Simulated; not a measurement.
## Geometry relaxation of Ti48SeO15 (part 1 of 4)

Ti48SeO15 (defect cell, 64 atoms in the cell), computed with DFT PBE, scalar-relativistic, plane waves, PAW, spin-polarised.

The structure derives from a Materials Project entry.

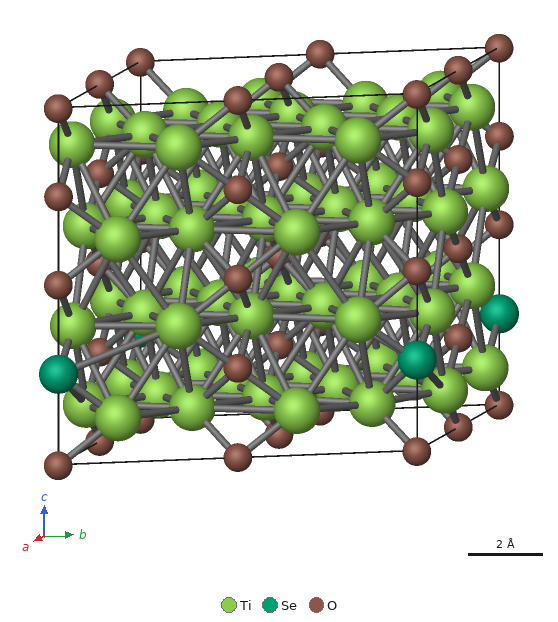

*The input geometry (ball-and-stick view of the cell of the calculation, seen slightly off an axis).*

### Results in brief

```csv
quantity,value
outcome,converged
electrons treated,682
free energy,−134003.9676 eV
Fermi energy,14.304 eV
net moment of the cell,0.00 μB
integrated absolute moment,0.00 μB
final volume,894.35 Å³
largest force (length of the vector) at the end,0.042 eV/Å
hardware,"8 threads of Arm Neoverse N1, 98 GiB of memory available, shared host"
wall time,33 min (CPU time 4.3 h)
peak memory,10 GiB
```

### Notes

Warnings of the run: some starting moments were not kept. The k-point mesh is coarse for a cell of this size, so the results may not be converged.

### Input
```yaml
crystal:
  lattice:
    - [10.253691, 0.0, 0.0]
    - [-5.126846, 8.879957, 0.0]
    - [0.0, 0.0, 9.822376]
  atoms:
    - { symbol: Ti, position: [0.0, 0.335146, 0.375] }
    - { symbol: Ti, position: [0.0, 0.335146, 0.875] }
    - { symbol: Ti, position: [0.0040518906, 0.8364827666, 0.3732091741], spin: 0.5 }
    - { symbol: Ti, position: [0.0, 0.835146, 0.875] }
    - { symbol: Ti, position: [0.5, 0.335146, 0.375] }
    - { symbol: Ti, position: [0.5, 0.335146, 0.875] }
    - { symbol: Ti, position: [0.5, 0.835146, 0.375] }
    - { symbol: Ti, position: [0.5, 0.835146, 0.875] }
    - { symbol: Ti, position: [0.0026653866, 0.1666230588, 0.1244863314], spin: 0.5 }
    - { symbol: Ti, position: [0.0, 0.164854, 0.625] }
    - { symbol: Ti, position: [0.0, 0.664854, 0.125] }
    - { symbol: Ti, position: [0.0, 0.664854, 0.625] }
    - { symbol: Ti, position: [0.5, 0.164854, 0.125] }
    - { symbol: Ti, position: [0.5, 0.164854, 0.625] }
    - { symbol: Ti, position: [0.5, 0.664854, 0.125] }
    - { symbol: Ti, position: [0.5, 0.664854, 0.625] }
    - { symbol: Ti, position: [0.335146, 0.0, 0.375] }
    - { symbol: Ti, position: [0.335146, 0.0, 0.875] }
    - { symbol: Ti, position: [0.335146, 0.5, 0.375] }
    - { symbol: Ti, position: [0.335146, 0.5, 0.875] }
    - { symbol: Ti, position: [0.8393746226, 0.0042776414, 0.3680396202], spin: 0.5 }
    - { symbol: Ti, position: [0.835146, 0.0, 0.875] }
    - { symbol: Ti, position: [0.835146, 0.5, 0.375] }
    - { symbol: Ti, position: [0.835146, 0.5, 0.875] }
    - { symbol: Ti, position: [0.335146, 0.335146, 0.125] }
    - { symbol: Ti, position: [0.335146, 0.335146, 0.625] }
    - { symbol: Ti, position: [0.335146, 0.835146, 0.125] }
    - { symbol: Ti, position: [0.335146, 0.835146, 0.625] }
    - { symbol: Ti, position: [0.835146, 0.335146, 0.125] }
    - { symbol: Ti, position: [0.835146, 0.335146, 0.625] }
    - { symbol: Ti, position: [0.838578747, 0.8374630247, 0.116608983], spin: 0.5 }
    - { symbol: Ti, position: [0.835146, 0.835146, 0.625] }
    - { symbol: Ti, position: [0.1664326553, 0.1629226022, 0.3769059233], spin: 0.5 }
    - { symbol: Ti, position: [0.164854, 0.164854, 0.875] }
    - { symbol: Ti, position: [0.164854, 0.664854, 0.375] }
    - { symbol: Ti, position: [0.164854, 0.664854, 0.875] }
    - { symbol: Ti, position: [0.664854, 0.164854, 0.375] }
    - { symbol: Ti, position: [0.664854, 0.164854, 0.875] }
    - { symbol: Ti, position: [0.664854, 0.664854, 0.375] }
    - { symbol: Ti, position: [0.664854, 0.664854, 0.875] }
    - { symbol: Ti, position: [0.168388728, -0.0009667888, 0.1233699794], spin: 0.5 }
    - { symbol: Ti, position: [0.164854, 0.0, 0.625] }
    - { symbol: Ti, position: [0.164854, 0.5, 0.125] }
    - { symbol: Ti, position: [0.164854, 0.5, 0.625] }
    - { symbol: Ti, position: [0.664854, 0.0, 0.125] }
    - { symbol: Ti, position: [0.664854, 0.0, 0.625] }
    - { symbol: Ti, position: [0.664854, 0.5, 0.125] }
    - { symbol: Ti, position: [0.664854, 0.5, 0.625] }
    - { symbol: Se, position: [-0.002321262, -0.0005059384, 0.2527182274], spin: 0.5 }
    - { symbol: O, position: [0.0, 0.0, 0.75] }
    - { symbol: O, position: [0.0, 0.5, 0.25] }
    - { symbol: O, position: [0.0, 0.5, 0.75] }
    - { symbol: O, position: [0.5, 0.0, 0.25] }
    - { symbol: O, position: [0.5, 0.0, 0.75] }
    - { symbol: O, position: [0.5, 0.5, 0.25] }
    - { symbol: O, position: [0.5, 0.5, 0.75] }
    - { symbol: O, position: [-0.0004011283, -0.0011239075, -0.0030577052] }
    - { symbol: O, position: [0.0010758188, -0.000259322, 0.50258688] }
    - { symbol: O, position: [0.0, 0.5, 0.0] }
    - { symbol: O, position: [0.0, 0.5, 0.5] }
    - { symbol: O, position: [0.5, 0.0, 0.0] }
    - { symbol: O, position: [0.5, 0.0, 0.5] }
    - { symbol: O, position: [0.5, 0.5, 0.0] }
    - { symbol: O, position: [0.5, 0.5, 0.5] }
magnetization:
  spin_polarized: true
basis:
  ecutwfc: 420
  fft_grid_basis: typed
kpoints:
  mp_grid: { grid: [3, 3, 1] }
hamiltonian:
  xc: pbe
  pseudopotentials: { kind: paw }
scf:
  occupations: { method: gaussian, width: 0.05 }
output:
  forces: true
  stress: false
  eigenvalues: false
  bader: false
  write_density: false
  volumetric_format: npy
  populations: true
relax:
  adjacent_minimum: "off"
  max_steps: 30
  f_tol: 0.05
```

Launch command:
```bash
dft run input.yaml --threads 8 --pin off --max-ram 16384MiB --backend cpu --events-out ev --progress --plain --runs-dir out
```

### Log
```
settings of this run that can trade accuracy for cost: output.eigenvalues: false. Do not mix this run's numbers with those of runs without the same settings; the input reference describes each key
Engine: dft, aarch64-unknown-linux-gnu
Pseudopotentials: kind: paw
Pseudopotential: Ti, paw, valence charge 12, recommended cutoff 420 eV (normal), Ti.paw
Pseudopotential: Se, paw, valence charge 16, recommended cutoff 420 eV (normal), Se.paw
Pseudopotential: O, paw, valence charge 6, recommended cutoff 420 eV (normal), O.paw
Functional definition: PBE
  parameter kappa = 0.804
  parameter beta = 0.06672455060314922
  exchange = pbe_x(kappa = kappa, mu = beta*pi^2/3)
  correlation = pbe_c(beta = beta)
Crystal: 64 atoms, lattice volume = 894.350 Å³
Basis set: ecut = 420 eV, 17385 PW (Γ), exchange–correlation on 144×144×144 points (8 copies of the dense FFT grid, shifted against one another)
Bands: 412, of which v1, the nominal top of the filled ones, is band 341 counted from 1 (340 counted from 0)
Symmetry: 1 space group operations
Space group: P1 (ITA 1), of the structure as read, at distance tolerance 9.6e-5 Å
Magnetic group: BNS 1.1 (UNI 1), of the structure as read, at distance tolerance 9.6e-5 Å
k-points: 5 of 9 (time reversal used)
Non-local potential: Ti, projectors of the file, l = 0: 3, l = 1: 2, l = 2: 3, l = 3: 1
Non-local potential: Se, projectors of the file, l = 0: 2, l = 1: 2, l = 2: 3, l = 3: 1
Non-local potential: O, projectors of the file, l = 0: 2, l = 1: 2, l = 2: 1
PAW form: soft (Blöchl's): semilocal exchange-correlation on the pseudo side does not see the compensation charge
PAW one-centre angular grid: Ti, 590 points (default); XC on 64 Gauss nodes
PAW one-centre angular grid: Se, 590 points (default); XC on 64 Gauss nodes
PAW one-centre angular grid: O, 110 points (default); XC on 64 Gauss nodes
Initial density: superposition of atomic densities (chi_scale 0.1, normalization cell, long waves kept (reshape's long-wave potential 0.10 eV rms))
Starting moments: Σ|m| = 3.5 μB on 7 of 64 sites
Initial wavefunctions: pseudopotential atomic-orbital guess
Functional: x = pbe(κ = 0.804, μ = 0.2195149727645171), c = pbe(β = 0.06672455060314922)
SCF iter   1: F=—  HF=-134046.881760 eV  |F-HF|=—  |Δ(HF+E_count)|=         —  Δρ=7.37e-2 (↑7.37e-2 ↓7.36e-2)  dr2=3.22e2  dr2_m=2.33e-1  M=2.238 μB ∫|m|=2.506 μB  β_m=0.30  ethr=3.10e-3  ⟨swp⟩=6.3  Hψ=15612  notcnv=0
Mixer restart at iter 1: flushing history
preconditioner: auto → Kerker (q_TF=auto, 2.608 Å⁻¹)  [metal: Δε(μ)=0.006 eV  Ē_g=5.341 eV  σ=0.050 eV  W_gap=0.06  n_scr=254 (ndim 8)  ℏωp=21.1 eV  f_vac=0.000  D(μ)=78.27/eV (n_scr^D=936)]
spin=Collinear: Kerker preconditioning applied to the charge; magnetization (m = ρ↑ − ρ↓) channel mixes plain (no charge-response kernel on spin).
SCF iter   2: F=—  HF=-134009.653829 eV  |F-HF|=—  |Δ(HF+E_count)|=    3.72e1  Δρ=2.53e-2 (↑2.46e-2 ↓2.53e-2)  dr2=6.83e1  dr2_m=1.40e-1  M=1.718 μB ∫|m|=2.140 μB  β_m=0.36  ethr=3.10e-3  ⟨swp⟩=3.1  Hψ=7905  notcnv=0  defer=434
SCF iter   3: F=—  HF=-134004.110257 eV  |F-HF|=—  |Δ(HF+E_count)|=    5.54e0  Δρ=1.51e-2 (↑1.45e-2 ↓1.51e-2)  dr2=2.89e1  dr2_m=6.23e-2  M=1.590 μB ∫|m|=1.940 μB  β_m=0.59  ethr=3.10e-3  ⟨swp⟩=2.4  Hψ=6289  notcnv=0  defer=445
SCF iter   4: F=—  HF=-133999.032810 eV  |F-HF|=—  |Δ(HF+E_count)|=    5.08e0  Δρ=8.72e-3 (↑8.72e-3 ↓8.47e-3)  dr2=6.28e0  dr2_m=6.07e-3  M=1.279 μB ∫|m|=1.497 μB  β_m=0.61  ethr=3.10e-3  ⟨swp⟩=3.1  Hψ=6496  notcnv=0  defer=442
SCF iter   5: F=—  HF=-133998.512638 eV  |F-HF|=—  |Δ(HF+E_count)|=   5.20e-1  Δρ=7.60e-3 (↑7.60e-3 ↓7.24e-3)  dr2=5.31e0  dr2_m=3.23e-3  M=1.060 μB ∫|m|=1.238 μB  β_m=0.55  ethr=9.21e-4  ⟨swp⟩=3.6  Hψ=6059  notcnv=0  defer=454
SCF iter   6: F=—  HF=-133998.477938 eV  |F-HF|=—  |Δ(HF+E_count)|=   3.47e-2  Δρ=3.37e-3 (↑3.37e-3 ↓3.04e-3)  dr2=8.57e-1  dr2_m=2.38e-3  M=0.920 μB ∫|m|=1.056 μB  β_m=0.62  ethr=7.79e-4  ⟨swp⟩=2.0  Hψ=4387  notcnv=0  defer=454
SCF iter   7: F=—  HF=-133998.511612 eV  |F-HF|=—  |Δ(HF+E_count)|=         —  Δρ=2.30e-3 (↑2.30e-3 ↓2.23e-3)  dr2=3.83e-1  dr2_m=4.97e-3  M=0.580 μB ∫|m|=0.678 μB  β_m=0.62  ethr=1.26e-4  ⟨swp⟩=2.9  Hψ=5145  notcnv=0  defer=454
SCF iter   8: F=—  HF=-133998.495836 eV  |F-HF|=—  |Δ(HF+E_count)|=   1.58e-2  Δρ=1.51e-3 (↑1.51e-3 ↓1.49e-3)  dr2=1.46e-1  dr2_m=1.69e-3  M=0.425 μB ∫|m|=0.483 μB  β_m=0.53  ethr=5.61e-5  ⟨swp⟩=2.0  Hψ=5311  notcnv=0  defer=454
SCF iter   9: F=—  HF=-133998.488528 eV  |F-HF|=—  |Δ(HF+E_count)|=   7.31e-3  Δρ=6.70e-4 (↑5.93e-4 ↓6.70e-4)  dr2=2.26e-2  dr2_m=9.71e-4  M=0.370 μB ∫|m|=0.415 μB  β_m=0.57  ethr=2.14e-5  ⟨swp⟩=2.0  Hψ=5062  notcnv=0  defer=454
SCF iter  10: F=—  HF=-133998.489213 eV  |F-HF|=—  |Δ(HF+E_count)|=   6.84e-4  Δρ=4.85e-4 (↑4.29e-4 ↓4.85e-4)  dr2=1.36e-2  dr2_m=5.01e-4  M=0.304 μB ∫|m|=0.337 μB  β_m=0.53  ethr=3.32e-6  ⟨swp⟩=2.0  Hψ=5388  notcnv=0  defer=454
SCF iter  11: F=—  HF=-133998.488847 eV  |F-HF|=—  |Δ(HF+E_count)|=   3.66e-4  Δρ=1.84e-4 (↑1.84e-4 ↓1.83e-4)  dr2=8.62e-4  dr2_m=1.78e-4  M=0.227 μB ∫|m|=0.247 μB  β_m=0.60  ethr=1.99e-6  ⟨swp⟩=2.0  Hψ=4962  notcnv=0  defer=454
SCF iter  12: F=—  HF=-133998.488999 eV  |F-HF|=—  |Δ(HF+E_count)|=   1.52e-4  Δρ=1.58e-4 (↑1.36e-4 ↓1.58e-4)  dr2=1.09e-3  dr2_m=7.24e-5  M=0.167 μB ∫|m|=0.179 μB  β_m=0.60  ethr=1.26e-7  ⟨swp⟩=2.0  Hψ=5542  notcnv=0  defer=454
SCF iter  13: F=—  HF=-133998.489003 eV  |F-HF|=—  |Δ(HF+E_count)|=   3.94e-6  Δρ=8.16e-5 (↑8.16e-5 ↓7.50e-5)  dr2=1.25e-4  dr2_m=3.72e-5  M=0.128 μB ∫|m|=0.136 μB  β_m=0.68  ethr=1.26e-7  ⟨swp⟩=2.0  Hψ=4867  notcnv=0  defer=454
SCF iter  14: F=—  HF=-133998.489051 eV  |F-HF|=—  |Δ(HF+E_count)|=   4.76e-5  Δρ=7.48e-5 (↑7.48e-5 ↓6.82e-5)  dr2=3.03e-4  dr2_m=1.48e-5  M=0.087 μB ∫|m|=0.091 μB  β_m=0.60  ethr=1.83e-8  ⟨swp⟩=2.0  Hψ=5445  notcnv=0  defer=454
SCF iter  15: F=—  HF=-133998.489056 eV  |F-HF|=—  |Δ(HF+E_count)|=   4.76e-6  Δρ=3.61e-5 (↑3.61e-5 ↓3.40e-5)  dr2=5.08e-5  dr2_m=5.29e-6  M=0.056 μB ∫|m|=0.058 μB  β_m=0.69  ethr=1.83e-8  ⟨swp⟩=2.0  Hψ=5261  notcnv=0  defer=454
SCF iter  16: F=—  HF=-133998.489061 eV  |F-HF|=—  |Δ(HF+E_count)|=   5.20e-6  Δρ=2.47e-5 (↑2.46e-5 ↓2.47e-5)  dr2=3.60e-5  dr2_m=2.04e-6  M=0.035 μB ∫|m|=0.036 μB  β_m=0.69  ethr=7.45e-9  ⟨swp⟩=2.0  Hψ=5396  notcnv=0  defer=454
SCF iter  17: F=—  HF=-133998.489066 eV  |F-HF|=—  |Δ(HF+E_count)|=   5.15e-6  Δρ=2.25e-5 (↑2.25e-5 ↓1.86e-5)  dr2=2.99e-5  dr2_m=5.94e-7  M=0.017 μB ∫|m|=0.018 μB  β_m=0.61  ethr=5.27e-9  ⟨swp⟩=1.9  Hψ=9250  notcnv=0
SCF iter  18: F=-133998.489051 eV  HF=-133998.489065 eV  |F-HF|=1.41e-5  |Δ(HF+E_count)|=   4.86e-7  Δρ=1.52e-5 (↑1.52e-5 ↓1.03e-5)  dr2=1.51e-5  dr2_m=3.37e-7  M=0.012 μB ∫|m|=0.013 μB  ethr=4.38e-9  ⟨swp⟩=2.8  Hψ=7614  notcnv=0
WARN: the starting moments were not kept: the SCF closed with an absolute magnetisation of 1.2e-2 μB, where they sum to 3.5 μB in size (7 sites). That is at most 0.1 of that sum. Measured as dr2_m measures the in/out step, that magnetisation stands 1.5e-6 eV from none, at or under the dr2_threshold of 6.3e-5 eV: it is no larger than a step whose dr2_m would equal this threshold. The system may hold no moment; this SCF shows only that its start led to no more than that. To try another start: raise the starting moments (crystal.atoms[].spin, magnetization.per_species, magnetization.initial_magnetization, or on a non-collinear deck that types none of these the spinor_matrix: blocks that start its atoms; where the total moment is fixed, keep their sum and leave initial_magnetization as it is; typed ones take the place of any that the run laid by itself, positive ones on a crystal's lanthanoids without a Hubbard term where scf.initial_density.shell_occupations: [] is typed) or, if the notice of its spin-set hold's release reads "site moments contracting" or "site moments show no strong build", lengthen the hold (scf.mixing.spin_hold: { on: { confirm: 4 } }). Each may lead to a state that holds a moment. A second SCF, from the converged charge density, with the starting moments and any scf.initial_density.shell_occupations laid on it anew, would have followed, and was not run: the deck does not ask for one (magnetization.retry_lost_moments is false, the default). To let it run, set magnetization.retry_lost_moments: true and run the deck again, where that key's refused combinations let it; where memory then withholds it, that run's warning says so.
SCF 1 converged in 18 iterations: F = -133998.489051 eV  dr2 = 1.51e-5
  greatest PAW one-centre occupation: 1.000 electrons in one spin orbital (limit 2), on the Se atom at site 48 (counted from 0), in its partial waves of l = 2
relax step   1: F+E_penalty+E_count = -133998.48905142 eV  Δ(F+E_penalty+E_count) = +0.000e0 eV  max|allowed force component| = 7.980e0 eV/Å  Δτ_max = 0.0000 Å  (18 SCF iters, dr2 threshold 6.25e-5 eV, accepted)
Initial density: handed on by an earlier stage of this run
Starting moments: Σ|m| = 3.5 μB on 7 of 64 sites; this step starts from the density that it was given
Initial wavefunctions: those handed on with the density
iter 1 solved again at ethr=8.30e-4 eV; its pass at ethr=3.10e-3 eV (dr2=5.66e0 eV) is discarded
```
